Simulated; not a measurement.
# How the atoms sit in LuBr₃

LuBr₃ in the hexagonal space group P6₃/mmc, a = 10.146 Å and c = 3.606 Å. Cell and atoms were relaxed with PBEsol.

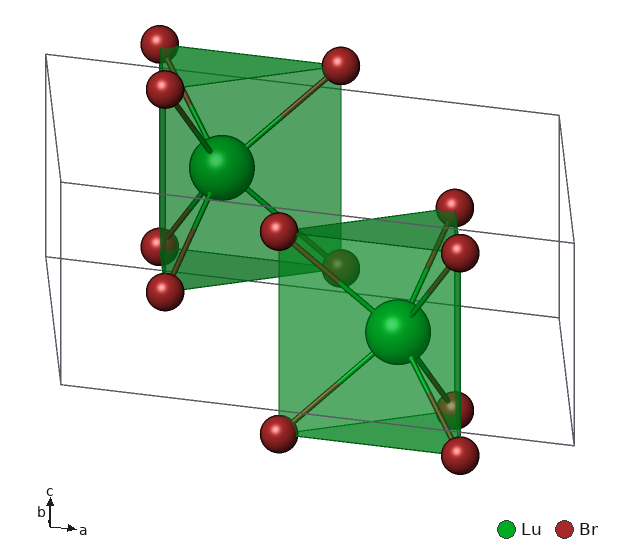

The Lu atoms sit inside the shaded polyhedra. The frame is the conventional cell. Atoms beyond the cell are drawn where they complete the neighbours of those inside.

Around each Lu lie six Br, at the corners of a trigonal prism, 2.74 Å away. The LuBr₆ trigonal prisms share faces with one another. Each Br is bound to two Lu. The bonds drawn link the atoms into chains.

With 2 formula units in a cell of 321.4 Å³ the density is 4.28 g/cm³. Whether LuBr₃ takes this structure at room conditions isn't tested here.

Measured cost: 77 s on 1 thread of Arm Neoverse V2, shared host (cell relaxation, PBEsol, LuBr3, 8 atoms, k-mesh 3×3×7, cutoff 420 eV).
